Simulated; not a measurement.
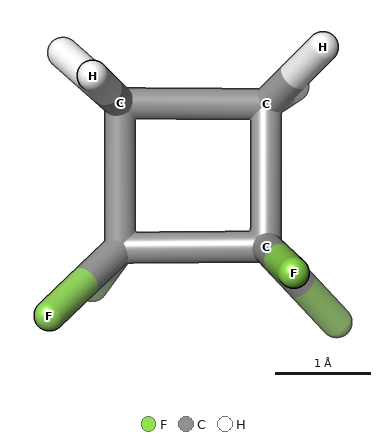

**Figure 1.** The input geometry (stick view, seen on its broad side). Bond lengths as drawn: C–C 1.53 to 1.55 Å, C–F 1.34 to 1.35 Å and C–H 1.09 Å.

**Run report: C₄H₄F₄, molecular dynamics (part 1 of 2)**

- system: C₄H₄F₄
- method: RKS BLYP-d3bj/6-31G*

The geometry comes from this level: PBE0-D4/def2-TZVP.

## The program's output
```
Functional definition: BLYP
  name "BLYP"
  cite "Becke, Phys. Rev. A 38, 3098 (1988) doi:10.1103/PhysRevA.38.3098"
  cite "Lee, Yang & Parr, Phys. Rev. B 37, 785 (1988) doi:10.1103/PhysRevB.37.785"
  parameter beta = 0.0042
  parameter a = 0.04918
  parameter b = 0.132
  parameter c = 0.2533
  parameter d = 0.349
  exchange = b88_x(beta = beta)
  correlation = lyp_c(a = a, b = b, c = c, d = d)
1340 factors; their error is unknown
mean field evaluation 1: about -15069.4194 eV, gradient 6.0e1 eV
mean field evaluation 2: about -15062.9025 eV, gradient 8.1e1 eV
mean field evaluation 4: about -15076.5140 eV, gradient 3.4e0 eV
mean field evaluation 8: about -15076.4043 eV, gradient 5.7e-1 eV
mean field evaluation 16: about -15076.4050 eV, gradient 6.8e-5 eV
mean field -15076.40498621 eV, -554.0476640890 hartree, gradient 1.7e-5 eV, S^2 0.000000; 0 other end points of the search recorded, 0 dependent functions left out
the calculation of the forces begins
reference -15076.40520226 eV, -554.0476720286 hartree; 32, 32 occupied and 96, 96 virtual orbitals, 1340 factors
md step     0: t =     0.00 fs  T =   300.0 K  F+E_penalty+E_count = -15076.91564177 eV  E_kin = 0.387780 eV  conserved = -15076.52786177 eV  (29 SCF iters)
these checks for a lower state are left out or cut short: starts, cluster_reference, orbital_swaps, neighbouring_geometries, increment
1340 factors; their error is unknown
mean field -15076.38241772 eV, -554.0468347123 hartree, gradient 2.0e-5 eV, S^2 0.000000; 0 other end points of the search recorded, 0 dependent functions left out
[... from here on the field's lines of each further geometry are left out, up to the last ...]
md step     1: t =     1.00 fs  T =   283.4 K  F+E_penalty+E_count = -15076.89322957 eV  E_kin = 0.366271 eV  conserved = -15076.52695882 eV  (31 SCF iters, 3 dispersion substeps)
md step     2: t =     2.00 fs  T =   259.0 K  F+E_penalty+E_count = -15076.86092720 eV  E_kin = 0.334785 eV  conserved = -15076.52614726 eV  (30 SCF iters, 3 dispersion substeps)
md step     3: t =     3.00 fs  T =   235.9 K  F+E_penalty+E_count = -15076.83091519 eV  E_kin = 0.304880 eV  conserved = -15076.52605260 eV  (30 SCF iters, 3 dispersion substeps)
md step     4: t =     4.00 fs  T =   216.1 K  F+E_penalty+E_count = -15076.80535552 eV  E_kin = 0.279293 eV  conserved = -15076.52610481 eV  (31 SCF iters, 3 dispersion substeps)
md step     5: t =     5.00 fs  T =   199.8 K  F+E_penalty+E_count = -15076.78385684 eV  E_kin = 0.258200 eV  conserved = -15076.52573623 eV  (31 SCF iters, 3 dispersion substeps)
md step     6: t =     6.00 fs  T =   190.7 K  F+E_penalty+E_count = -15076.77163272 eV  E_kin = 0.246509 eV  conserved = -15076.52525398 eV  (32 SCF iters, 3 dispersion substeps)
md step     7: t =     7.00 fs  T =   193.9 K  F+E_penalty+E_count = -15076.77563771 eV  E_kin = 0.250631 eV  conserved = -15076.52520566 eV  (32 SCF iters, 3 dispersion substeps)
md step     8: t =     8.00 fs  T =   209.7 K  F+E_penalty+E_count = -15076.79646063 eV  E_kin = 0.270998 eV  conserved = -15076.52575266 eV  (32 SCF iters, 3 dispersion substeps)
md step     9: t =     9.00 fs  T =   231.6 K  F+E_penalty+E_count = -15076.82555902 eV  E_kin = 0.299328 eV  conserved = -15076.52663675 eV  (31 SCF iters, 3 dispersion substeps)
md step    10: t =    10.00 fs  T =   249.4 K  F+E_penalty+E_count = -15076.84921369 eV  E_kin = 0.322433 eV  conserved = -15076.52732755 eV  (31 SCF iters, 3 dispersion substeps)
md step    11: t =    11.00 fs  T =   255.5 K  F+E_penalty+E_count = -15076.85683941 eV  E_kin = 0.330224 eV  conserved = -15076.52732240 eV  (31 SCF iters, 3 dispersion substeps)
md step    12: t =    12.00 fs  T =   249.4 K  F+E_penalty+E_count = -15076.84828100 eV  E_kin = 0.322400 eV  conserved = -15076.52675673 eV  (31 SCF iters, 3 dispersion substeps)
md step    13: t =    13.00 fs  T =   236.7 K  F+E_penalty+E_count = -15076.83140842 eV  E_kin = 0.306018 eV  conserved = -15076.52644080 eV  (31 SCF iters, 3 dispersion substeps)
md step    14: t =    14.00 fs  T =   220.7 K  F+E_penalty+E_count = -15076.81068357 eV  E_kin = 0.285247 eV  conserved = -15076.52666346 eV  (31 SCF iters, 3 dispersion substeps)
md step    15: t =    15.00 fs  T =   199.5 K  F+E_penalty+E_count = -15076.78316381 eV  E_kin = 0.257831 eV  conserved = -15076.52673615 eV  (32 SCF iters, 3 dispersion substeps)
md step    16: t =    16.00 fs  T =   172.7 K  F+E_penalty+E_count = -15076.74786409 eV  E_kin = 0.223204 eV  conserved = -15076.52623692 eV  (32 SCF iters, 3 dispersion substeps)
md step    17: t =    17.00 fs  T =   145.6 K  F+E_penalty+E_count = -15076.71197935 eV  E_kin = 0.188144 eV  conserved = -15076.52557692 eV  (32 SCF iters, 3 dispersion substeps)
md step    18: t =    18.00 fs  T =   125.3 K  F+E_penalty+E_count = -15076.68536747 eV  E_kin = 0.161978 eV  conserved = -15076.52529011 eV  (51 SCF iters, 3 dispersion substeps)
md step    19: t =    19.00 fs  T =   115.3 K  F+E_penalty+E_count = -15076.67249422 eV  E_kin = 0.149042 eV  conserved = -15076.52551282 eV  (32 SCF iters, 3 dispersion substeps)
the calculation of the forces begins
reference -15076.16908415 eV, -554.0389948482 hartree; 32, 32 occupied and 96, 96 virtual orbitals, 1340 factors
1340 factors; their error is unknown
mean field evaluation 192: about -15076.1689 eV, gradient 2.5e-5 eV
mean field -15076.16886599 eV, -554.0389868310 hartree, gradient 2.5e-5 eV, S^2 0.000000; 1 other end points of the search recorded, 0 dependent functions left out
the calculation of the forces begins
reference -15076.16908415 eV, -554.0389948482 hartree; 32, 32 occupied and 96, 96 virtual orbitals, 1340 factors
md step    20: t =    20.00 fs  T =   113.1 K  F+E_penalty+E_count = -15076.67001996 eV  E_kin = 0.146240 eV  conserved = -15076.52601065 eV  (53 SCF iters, 3 dispersion substeps)
```

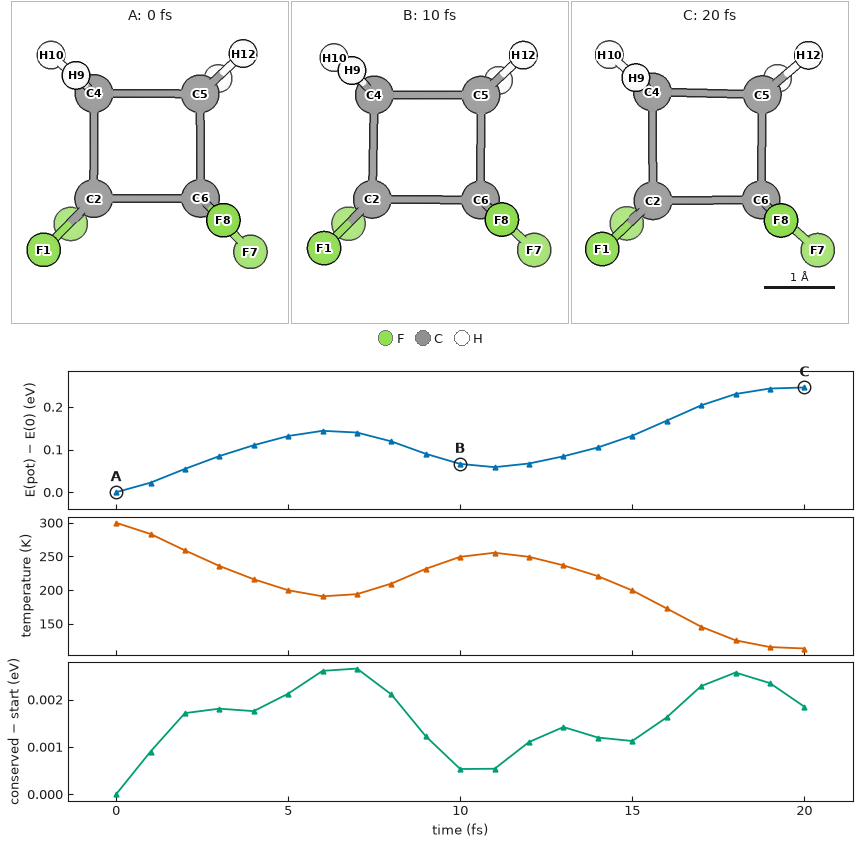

**Figure 2.** Frames of the molecular dynamics (ball-and-stick, seen on its broad side) above the curves, on which the letters mark them. The trajectory kept here has 21 frames over 20 fs. The temperature starts at 300 K, ranges from 113 to 300 K and averages 189 K over the second half. The potential energy ends 0.246 eV above its first value. The conserved quantity stays within 0.0027 eV. After an unweighted best fit of the last frame on the first, the root-mean-square displacement is 0.08 Å, and F1 has moved furthest (0.14 Å).

```
Total energy: -15076.67023812 eV, -554.0574119169 hartree
Atom 0 at    -2.084155    -0.847641     0.296694 Å, force     1.361979     1.436441     1.080340 eV/Å
Atom 1 at    -0.872468    -0.138343     0.623807 Å, force    -0.273502    -1.368475    -0.358203 eV/Å
Atom 2 at    -0.846794     0.414882     1.910358 Å, force    -0.631530    -0.475657    -1.130347 eV/Å
Atom 3 at     0.418806    -1.018445     0.346997 Å, force    -0.434802     1.053976     0.022726 eV/Å
Atom 4 at     1.017245     0.250020    -0.429805 Å, force    -0.110337    -0.535148     0.576815 eV/Å
Atom 5 at    -0.382960     0.866449    -0.483569 Å, force    -0.294194     0.079613    -1.158920 eV/Å
Atom 6 at    -0.442403     2.233320    -0.255547 Å, force    -0.446229    -0.968746    -0.321719 eV/Å
Atom 7 at    -1.012432     0.507914    -1.739300 Å, force     0.589886     0.834730     1.635505 eV/Å
Atom 8 at     0.159442    -1.822276    -0.355258 Å, force     0.113670    -0.163776     0.278951 eV/Å
Atom 9 at     0.925978    -1.337106     1.287071 Å, force    -0.114650    -0.017086    -0.657392 eV/Å
Atom 10 at     1.649833     0.821559     0.243563 Å, force     0.260219     0.334475     0.224734 eV/Å
Atom 11 at     1.524393     0.119261    -1.387586 Å, force    -0.020511    -0.210346    -0.192488 eV/Å
Dipole moment:     0.524744    -0.203238     0.039026 e Å
```

## Trajectory as extended XYZ (Å, eV, eV/Å), 21 frames, from step=0 to step=20
```
12
Properties=species:S:1:pos:R:3:forces:R:3 step=0 time_fs=0.0 energy=-15076.91564 temperature=300.0
F    -2.0419   -0.7603    0.3864   -1.1839  -0.6169  -0.2992
C    -0.8564   -0.1704    0.5786    0.3120   0.0036  -0.3665
F    -0.8684    0.4073    1.7976    0.0829   0.6277   1.2064
C     0.4056   -0.9946    0.3315    0.2306  -0.4319   0.0784
C     1.0219    0.2255   -0.4013    0.4794   0.0505  -0.1162
C    -0.3767    0.8304   -0.5065    0.1985  -0.2779   0.3391
F    -0.5206    2.1344   -0.2433   -0.1118   1.3128   0.3684
F    -0.9646    0.5749   -1.6935   -0.5763  -0.3626  -1.1800
H     0.1969   -1.8263   -0.3402   -0.0358  -0.2748  -0.2019
H     0.9089   -1.3474    1.2290    0.1811  -0.1467   0.2855
H     1.6548    0.8295    0.2478    0.2255   0.1728   0.1917
H     1.5174    0.0418   -1.3520    0.1978  -0.0568  -0.3058
12
Properties=species:S:1:pos:R:3:forces:R:3 step=1 time_fs=1.0 energy=-15076.89323 temperature=283.4
F    -2.0375   -0.7624    0.3812   -1.5225  -0.7684  -0.2584
C    -0.8625   -0.1769    0.5779    0.6471   0.5285  -0.2035
F    -0.8663    0.4095    1.8062    0.0296   0.4083   0.8448
C     0.4002   -0.9903    0.3277    0.2430  -0.3976   0.0106
C     1.0184    0.2268   -0.4000    0.5511   0.1835  -0.1496
C    -0.3816    0.8329   -0.5112    0.3843  -0.4083   0.7501
F    -0.5147    2.1365   -0.2441   -0.1802   1.3421   0.3205
F    -0.9641    0.5715   -1.6913   -0.7107  -0.3351  -1.4142
H     0.2090   -1.8386   -0.3207   -0.1250  -0.3142  -0.4123
H     0.9029   -1.3396    1.2120    0.3791  -0.2210   0.7114
H     1.6533    0.8388    0.2517    0.0949   0.0116   0.0464
H     1.5094    0.0400   -1.3544    0.2092  -0.0294  -0.2459
12
Properties=species:S:1:pos:R:3:forces:R:3 step=2 time_fs=2.0 energy=-15076.86093 temperature=259.0
F    -2.0338   -0.7649    0.3759   -1.8252  -0.9006  -0.2174
C    -0.8682   -0.1830    0.5771    0.9443   1.0048  -0.0279
F    -0.8642    0.4119    1.8152   -0.0245   0.1942   0.4892
C     0.3950   -0.9863    0.3239    0.3402  -0.5612   0.0333
C     1.0153    0.2283   -0.3988    0.6631   0.2969  -0.2458
C    -0.3863    0.8351   -0.5153    0.5553  -0.4842   1.1019
F    -0.5090    2.1393   -0.2446   -0.2438   1.3266   0.2661
F    -0.9640    0.5679   -1.6899   -0.8222  -0.3026  -1.6019
H     0.2199   -1.8538   -0.3053   -0.1754  -0.2184  -0.4955
H     0.9006   -1.3340    1.2019    0.4511  -0.2167   0.9095
H     1.6528    0.8483    0.2560   -0.0406  -0.1543  -0.1051
H     1.5033    0.0380   -1.3591    0.1777   0.0155  -0.1063
12
Properties=species:S:1:pos:R:3:forces:R:3 step=3 time_fs=3.0 energy=-15076.83092 temperature=235.9
F    -2.0311   -0.7679    0.3705   -2.0630  -0.9980  -0.1731
C    -0.8730   -0.1882    0.5762    1.1744   1.4048   0.1468
F    -0.8621    0.4144    1.8244   -0.0776  -0.0065   0.1514
C     0.3900   -0.9828    0.3201    0.5676  -0.9283   0.2234
C     1.0127    0.2300   -0.3978    0.7527   0.3564  -0.3965
C    -0.3906    0.8369   -0.5185    0.7001  -0.5052   1.3686
F    -0.5033    2.1428   -0.2451   -0.3017   1.2666   0.2075
F    -0.9643    0.5642   -1.6893   -0.9018  -0.2633  -1.7232
H     0.2292   -1.8711   -0.2945   -0.1916   0.0030  -0.4579
H     0.9025   -1.3304    1.2004    0.3534  -0.1169   0.8040
H     1.6520    0.8563    0.2593   -0.1370  -0.2795  -0.2153
H     1.4989    0.0361   -1.3648    0.1246   0.0669   0.0642
12
Properties=species:S:1:pos:R:3:forces:R:3 step=4 time_fs=4.0 energy=-15076.80536 temperature=216.1
F    -2.0294   -0.7713    0.3650   -2.2096  -1.0464  -0.1220
C    -0.8770   -0.1923    0.5754    1.3144   1.7050   0.3087
F    -0.8600    0.4169    1.8337   -0.1276  -0.1880  -0.1609
C     0.3855   -0.9800    0.3165    0.8912  -1.3868   0.5504
C     1.0108    0.2320   -0.3971    0.7708   0.3438  -0.5679
C    -0.3942    0.8383   -0.5206    0.8096  -0.4768   1.5319
F    -0.4978    2.1469   -0.2454   -0.3534   1.1652   0.1474
F    -0.9650    0.5603   -1.6896   -0.9427  -0.2155  -1.7630
H     0.2366   -1.8884   -0.2882   -0.1882   0.2820  -0.3486
H     0.9079   -1.3279    1.2066    0.1292   0.0407   0.4692
H     1.6497    0.8616    0.2605   -0.1682  -0.3354  -0.2553
H     1.4958    0.0348   -1.3700    0.0745   0.1123   0.2101
12
Properties=species:S:1:pos:R:3:forces:R:3 step=5 time_fs=5.0 energy=-15076.78386 temperature=199.8
F    -2.0288   -0.7753    0.3594   -2.2464  -1.0354  -0.0614
C    -0.8798   -0.1951    0.5749    1.3524   1.8888   0.4483
F    -0.8580    0.4193    1.8429   -0.1730  -0.3473  -0.4439
C     0.3817   -0.9783    0.3133    1.2233  -1.7759   0.9108
C     1.0094    0.2343   -0.3969    0.6922   0.2561  -0.7214
C    -0.3973    0.8393   -0.5215    0.8780  -0.4080   1.5833
F    -0.4925    2.1516   -0.2457   -0.3987   1.0278   0.0882
F    -0.9663    0.5563   -1.6907   -0.9413  -0.1583  -1.7133
H     0.2422   -1.9030   -0.2851   -0.1796   0.5310  -0.2264
H     0.9145   -1.3250    1.2174   -0.1267   0.1916   0.0633
H     1.6459    0.8637    0.2593   -0.1265  -0.3122  -0.2159
H     1.4933    0.0346   -1.3731    0.0461   0.1418   0.2885
12
Properties=species:S:1:pos:R:3:forces:R:3 step=6 time_fs=6.0 energy=-15076.77163 temperature=190.7
F    -2.0294   -0.7798    0.3538   -2.1671  -0.9607   0.0104
C    -0.8816   -0.1963    0.5748    1.2893   1.9485   0.5593
F    -0.8561    0.4216    1.8519   -0.2130  -0.4831  -0.6961
C     0.3789   -0.9781    0.3109    1.4812  -1.9694   1.2097
C     1.0087    0.2368   -0.3973    0.5189   0.1053  -0.8235
C    -0.3996    0.8400   -0.5211    0.9039  -0.3085   1.5239
F    -0.4874    2.1569   -0.2459   -0.4372   0.8614   0.0318
F    -0.9680    0.5523   -1.6928   -0.8982  -0.0919  -1.5753
H     0.2461   -1.9126   -0.2843   -0.1749   0.6811  -0.1363
H     0.9199   -1.3203    1.2287   -0.3298   0.2855  -0.2751
H     1.6409    0.8629    0.2560   -0.0223  -0.2183  -0.1064
H     1.4913    0.0358   -1.3734    0.0490   0.1501   0.2774
12
Properties=species:S:1:pos:R:3:forces:R:3 step=7 time_fs=7.0 energy=-15076.77564 temperature=193.9
F    -2.0311   -0.7849    0.3482   -1.9790  -0.8251   0.0930
C    -0.8824   -0.1960    0.5751    1.1383   1.8868   0.6390
F    -0.8543    0.4236    1.8606   -0.2472  -0.5955  -0.9174
C     0.3773   -0.9794    0.3094    1.6149  -1.9060   1.3956
C     1.0083    0.2394   -0.3983    0.2818  -0.0797  -0.8473
C    -0.4012    0.8404   -0.5195    0.8896  -0.1869   1.3646
F    -0.4825    2.1625   -0.2461   -0.4690   0.6736  -0.0201
F    -0.9702    0.5482   -1.6956   -0.8176  -0.0178  -1.3585
H     0.2483   -1.9156   -0.2847   -0.1778   0.6947  -0.1027
H     0.9221   -1.3129    1.2374   -0.4327   0.3003  -0.4687
H     1.6357    0.8599    0.2517    0.1161  -0.0812   0.0441
H     1.4897    0.0384   -1.3711    0.0826   0.1368   0.1783
```

The run behind this (12 atoms in its input) took 39 s of wall time on 4 threads of Arm Neoverse V2. Launch command: `dft run in.yaml --threads 4 --pin off --events-out ev --progress --plain --max-ram 11315MiB`. The host was shared, so the time is rough. The program was a development build.
